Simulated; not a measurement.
## Single-point calculation, with input and output: LaCI

System: LaCI (C2/m, 6 atoms in the cell).
Method: DFT, PBE, plane waves, PAW, no spin polarisation.

The structure derives from a Materials Project entry. Figures and captions count atoms from 1; the log counts them from 0 in places.

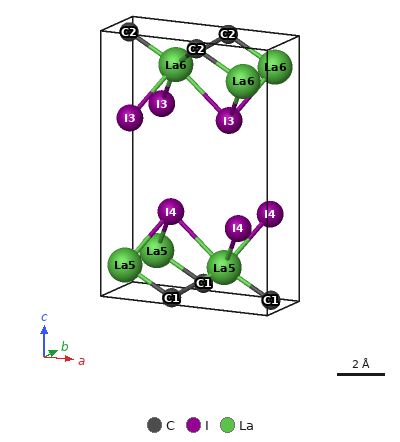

Figure 1. The input geometry (ball-and-stick view of the cell 2 times as large as that of the calculation, set on its symmetry axes, seen slightly off an axis; atoms are numbered from 1 in the order of the input). An atom can appear more than once, as a periodic image.

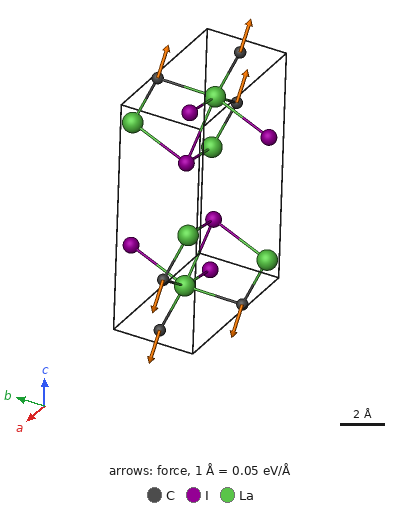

Figure 2. Forces on the atoms as orange arrows (ball-and-stick view of the cell 2 times as large as that of the calculation, set on its symmetry axes, seen at an oblique angle); the smallest are left out. The largest act on C1, C2 (0.08 eV/Å). Atoms are counted from 1 in the order of the input and aren't labelled in the picture. The geometry is not a stationary point of this energy.

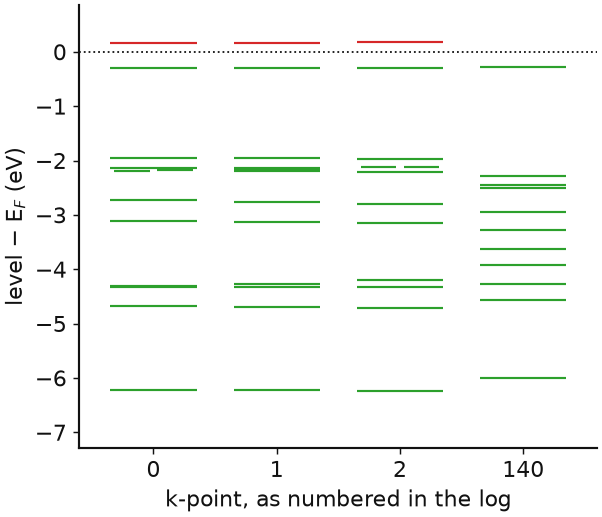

Figure 3. Kohn–Sham levels near the Fermi level (dotted) at the few k-points that the log prints; levels within 0.02 eV of each other stand side by side. The system is metallic on the full mesh.

The input and output of the run follow.

Input file
```yaml
crystal:
  lattice:
    - [3.8354099276, -2.0910864899, -0.0006139937]
    - [3.8354099276, 2.0910864899, -0.0006139937]
    - [-0.6814602591, 0.0, 11.6387131428]
  atoms:
    - { symbol: C, position: [0.425409831, 0.425409831, 0.0255168146] }
    - { symbol: C, position: [0.574590169, 0.574590169, 0.9744831854] }
    - { symbol: I, position: [0.1747177528, 0.1747177528, 0.6844439863] }
    - { symbol: I, position: [0.8252822472, 0.8252822472, 0.3155560137] }
    - { symbol: La, position: [0.1450181548, 0.1450181548, 0.1281811117] }
    - { symbol: La, position: [0.8549818452, 0.8549818452, 0.8718188883] }
basis:
  ecutwfc: 420
kpoints:
  mp_grid: { grid: [10, 10, 5] }
hamiltonian:
  xc: pbe
scf:
  occupations: { method: gaussian, width: 0.05 }
  n_extra_bands: 2
output:
  forces: true
  eigenvalues: true
  stress: true
```

Run as:
```bash
dft run input.yaml --threads 8 --pin off --max-ram 14336MiB --backend cpu --events-out ev --progress --plain --runs-dir out
```

Output
```
scf.n_extra_bands = 2 over 32 filled bands (N_el = 64.0): the run solves 34 bands
Engine: dft, aarch64-unknown-linux-gnu
Pseudopotentials: kind: paw
Pseudopotential: C, paw, valence charge 4, recommended cutoff 420 eV (normal), C.paw
Pseudopotential: I, paw, valence charge 17, recommended cutoff 420 eV (normal), I.paw
Pseudopotential: La, paw, valence charge 11, recommended cutoff 420 eV (normal), La.paw
Functional definition: PBE
  parameter kappa = 0.804
  parameter beta = 0.06672455060314922
  exchange = pbe_x(kappa = kappa, mu = beta*pi^2/3)
  correlation = pbe_c(beta = beta)
Crystal: 6 atoms, lattice volume = 186.687 Å³
Basis set: ecut = 420 eV, 3633 PW (Γ), exchange–correlation on 60×60×160 points (8 copies of the dense FFT grid, shifted against one another)
Bands: 34, of which v1, the nominal top of the filled ones, is band 32 counted from 1 (31 counted from 0)
Symmetry: 4 space group operations
Space group: C2/m (ITA 12), of the structure as read, at distance tolerance 5.7e-5 Å
k-points: 141 of 500
Non-local potential: C, projectors of the file, l = 0: 2, l = 1: 2, l = 2: 1
Non-local potential: I, projectors of the file, l = 0: 2, l = 1: 2, l = 2: 2, l = 3: 2
Non-local potential: La, projectors of the file, l = 0: 3, l = 1: 2, l = 2: 2, l = 3: 3
PAW form: soft (Blöchl's): semilocal exchange-correlation on the pseudo side does not see the compensation charge
PAW one-centre angular grid: C, 110 points (default); XC on 64 Gauss nodes
PAW one-centre angular grid: I, 590 points (default); XC on 64 Gauss nodes
PAW one-centre angular grid: La, 590 points (default); XC on 64 Gauss nodes
Initial density: superposition of atomic densities (neutral atoms: chi_scale 0, normalization atom), corrected by the library's trained network
Initial wavefunctions: pseudopotential atomic-orbital guess
Functional: x = pbe(κ = 0.804, μ = 0.2195149727645171), c = pbe(β = 0.06672455060314922)
SCF iter   1: F=—  HF=-28033.396788 eV  |F-HF|=—  |Δ(HF+E_count)|=         —  Δρ=2.73e-3  dr2=2.64e-2  ethr=1.77e-3  ⟨swp⟩=6.3  Hψ=20037  notcnv=0
preconditioner: auto → LDOS  [metal: Δε(μ)=0.013 eV  Ē_g=9.718 eV  σ=0.050 eV  W_gap=0.14  n_scr=40 (ndim 8)  ℏωp=17.2 eV  f_vac=0.133  D(μ)=1.86/eV (n_scr^D=4)  β→1.0]
SCF iter   2: F=—  HF=-28033.404606 eV  |F-HF|=—  |Δ(HF+E_count)|=   7.82e-3  Δρ=2.07e-3  dr2=4.92e-2  ethr=4.13e-5  ⟨swp⟩=3.6  Hψ=11013  notcnv=0
SCF iter   3: F=—  HF=-28033.396418 eV  |F-HF|=—  |Δ(HF+E_count)|=   8.19e-3  Δρ=8.18e-4  dr2=4.58e-3  ethr=4.13e-5  ⟨swp⟩=4.2  Hψ=11651  notcnv=0
SCF iter   4: F=—  HF=-28033.395624 eV  |F-HF|=—  |Δ(HF+E_count)|=   7.94e-4  Δρ=3.50e-4  dr2=3.14e-4  ethr=7.16e-6  ⟨swp⟩=2.0  Hψ=9313  notcnv=0
SCF iter   5: F=—  HF=-28033.395545 eV  |F-HF|=—  |Δ(HF+E_count)|=   7.94e-5  Δρ=7.61e-5  dr2=1.36e-5  ethr=4.91e-7  ⟨swp⟩=2.0  Hψ=9283  notcnv=0
SCF iter   6: F=—  HF=-28033.395521 eV  |F-HF|=—  |Δ(HF+E_count)|=   2.41e-5  Δρ=2.45e-5  dr2=1.67e-6  ethr=2.13e-8  ⟨swp⟩=3.0  Hψ=9604  notcnv=0
SCF iter   7: F=-28033.395521 eV  HF=-28033.395521 eV  |F-HF|=1.52e-8  |Δ(HF+E_count)|=   1.91e-7  Δρ=5.94e-6  dr2=6.20e-8  ethr=1.56e-10  ⟨swp⟩=6.2  Hψ=28122  notcnv=0
SCF 1 converged in 7 iterations: F = -28033.395521 eV  dr2 = 6.20e-8
  greatest PAW one-centre occupation: 0.999 electrons in one spin orbital (limit 2), on the I atom at site 3 (counted from 0), in its partial waves of l = 2
SCF converged after 7 iterations
Free energy (F): -28033.395521 eV
Harris-Foulkes:  -28033.395521 eV  (|F-HF|=1.52e-8)
Internal energy: -28033.393128 eV  (E = F + TS)
E sigma→0 (E₀):  -28033.394324 eV
Entropy (-TS):   -0.002393 eV (-0.399 meV/atom)
Fermi energy:    7.498898 eV
--- Per-component energies (eV) ---
  E_band       = -906.633732
  E_kinetic    = 934.293449
  E_local      = -5775.693309  (includes V_loc(G=0)·N_el)
  E_nonlocal   = 66.178747
  E_hartree    = 2756.525208
  E_xc         = -629.687370
  E_vxc        = -669.599203  (∫ρ·V_xc dr)
  E_paw        = -20664.546693  (= ΣΔE_a)
  E_vpaw       = -974.865883  (= ΣTr[D̂ρ^β])
  E_aug_tail   = -0.000003  (compensation charges beyond the density's cutoff)
  E_ewald      = -4720.463157
  E_smearing   = -0.002393  (= −TS)
  E_closure    = -0.000000  (closes the sum)
  Σ components = -28033.395521   (vs F -28033.395521, Δ=0.00e0)
--- Forces (eV/Å), atoms counted from 1 ---
  atom   1  C      0.04831921     0.00000000    -0.06494100
  atom   2  C     -0.04831921    -0.00000000     0.06494100
  atom   3  I     -0.00378249    -0.00000000     0.00065854
  atom   4  I      0.00378249     0.00000000    -0.00065854
  atom   5  La    -0.00227027     0.00000000     0.00434844
  atom   6  La     0.00227027    -0.00000000    -0.00434844
  max |Σ_I F_I| component: 7.37e-18 eV/Å
--- Stress (GPa, compression-positive) ---
        0.042139       0.000000       0.044206
        0.000000       0.023497       0.000000
        0.044206       0.000000      -0.013321
  P = ⅓ Tr σ = 0.0174 GPa (0.174 kbar)
--- Band table (eV; the first three rows and the last of 141) ---
  k-point 0: bands = ["-37.7628", "-37.7628", "-37.7618", "-37.7617", "-37.7573", "-37.7573", "-37.7496", "-37.7496", "-37.7477", "-37.7477", "-25.2451", "-25.1622", "-9.7651", "-8.8761", "-8.8741", "-8.8207", "-8.7993", "-8.7282", "-6.5474", "-5.3940", "-5.3700", "1.2739", "2.8244", "3.1668", "3.1976", "4.3896", "4.7726", "5.3161", "5.3232", "5.3665", "5.5570", "7.2034", "7.6699", "8.4142"]
  k-point 1: bands = ["-37.7628", "-37.7628", "-37.7618", "-37.7617", "-37.7573", "-37.7573", "-37.7496", "-37.7496", "-37.7477", "-37.7477", "-25.2451", "-25.1622", "-9.7650", "-8.8761", "-8.8743", "-8.8207", "-8.7993", "-8.7282", "-6.5462", "-5.4149", "-5.3501", "1.2725", "2.8062", "3.1667", "3.2388", "4.3790", "4.7406", "5.3030", "5.3492", "5.3724", "5.5508", "7.2038", "7.6740", "8.4187"]
  k-point 2: bands = ["-37.7628", "-37.7628", "-37.7618", "-37.7617", "-37.7573", "-37.7573", "-37.7496", "-37.7496", "-37.7477", "-37.7477", "-25.2451", "-25.1622", "-9.7649", "-8.8761", "-8.8747", "-8.8207", "-8.7993", "-8.7282", "-6.5444", "-5.4336", "-5.3331", "1.2701", "2.7820", "3.1666", "3.3031", "4.3553", "4.6968", "5.2889", "5.3799", "5.3828", "5.5397", "7.2043", "7.6806", "8.4263"]
  k-point 140: bands = ["-37.7628", "-37.7628", "-37.7618", "-37.7617", "-37.7572", "-37.7572", "-37.7495", "-37.7495", "-37.7474", "-37.7474", "-25.1902", "-25.1674", "-9.8306", "-9.3052", "-8.9848", "-8.9197", "-8.8467", "-8.7878", "-6.4386", "-5.2419", "-5.2018", "1.5079", "2.9315", "3.2356", "3.5821", "3.8686", "4.2233", "4.5644", "4.9975", "5.0584", "5.2245", "7.2159", "8.5807", "8.7916"]
```

Key numbers

```csv
quantity,value
outcome,converged
space group (tolerance 0.01 Å),C2/m (12)
electrons treated,64
free energy,−28033.3955 eV
Fermi energy,7.499 eV
gap on the k-point mesh,none (metallic)
pressure,0.02 GPa
largest force (length of the vector),0.081 eV/Å
hardware,"8 threads of Arm Neoverse V2, 24 GiB of memory available, shared host"
wall time,7.4 s (CPU time 57 s)
peak memory,1.1 GiB
```

Settings chosen away from the usual ones: kpoints.mp_grid.grid set to [10, 10, 5] (from [8, 8, 4]); scf.n_extra_bands set to 2.
